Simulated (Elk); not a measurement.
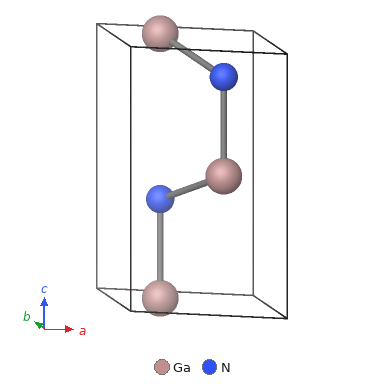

System: GaN, space group P6_3mc (No. 186). The picture shows the conventional cell.

Input file:
```
tasks
  0

xctype
  22

rgkmax
  10.0

gmaxvr
  20.0

lmaxapw
  10

lmaxo
  10

nrmtscf
  1.5

nxlo
  2

lorbcnd
  .true.

nempty
  8

epspot
  1e-06

epsengy
  1e-05

maxscl
  120

stype
  3

swidth
  0.001837466

tforce
  .true.

sppath
  './'

avec
  6.00932907631 0.00000000000 0.00000000000
  -3.00466453815 5.20423163972 0.00000000000
  0.00000000000 0.00000000000 9.76232515982

atoms
  2
  'Ga.in'
  2
  0.6666666667 0.3333333333 0.5000000000   0.000 0.000 0.000
  0.3333333333 0.6666666667 0.0000000000   0.000 0.000 0.000
  'N.in'
  2
  0.6666666667 0.3333333333 0.8750000000   0.000 0.000 0.000
  0.3333333333 0.6666666667 0.3750000000   0.000 0.000 0.000

ngridk
  10 10 5
```

Launched with:
```bash
OMP_NUM_THREADS=8 elk
```

Method: all-electron LAPW DFT, no spin polarisation; energies at scaled volumes of the given cell, shape and fractions fixed, counted from the fit's minimum, third-order Birch-Murnaghan fit (Elk 11.2.3 (patched build)). Level: PBEsol.

| setting | value |
| --- | --- |
| k mesh | 10×10×5 |
| occupations | Fermi–Dirac |
| smearing width | 0.05 eV |
| potentials | APW+lo converged |
| program settings | rgkmax 10 |

What does the calculation give for the energy against volume? The volume takes the values 10.63, 10.86, 11.08, 11.31, 11.54, 11.76, 11.99 Å³/atom.

A third-order Birch–Murnaghan fit gives V0 = 11.38 Å³/atom, B0 = 189 GPa and B′ = 4.4. The energy is 32.75 meV/atom at volume 10.63 Å³/atom and 17.44 meV/atom at 11.99 Å³/atom; the lowest computed point is at volume 11.31 Å³/atom (0.26 meV/atom), in a single well.

| volume (Å³/atom) | energy (meV/atom) |
| --- | --- |
| 10.63 | 32.75 |
| 10.86 | 15.36 |
| 11.08 | 4.76 |
| 11.31 | 0.26 |
| 11.54 | 1.23 |
| 11.76 | 7.12 |
| 11.99 | 17.44 |

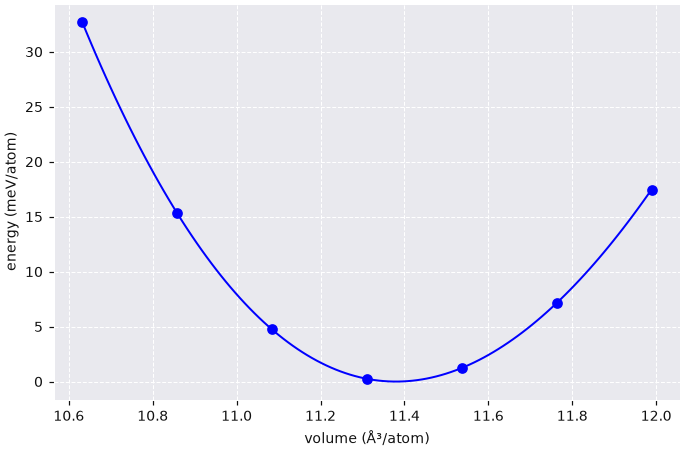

Caveats: shape and atomic fractions are frozen while scaling, which makes layered, chain and framework solids too stiff.

Run time: the PBEsol equation of state behind this (4 atoms in its input) took 44 min on 8 threads of Intel Xeon 6975P-C (Granite Rapids). The host was shared, so the time is rough.
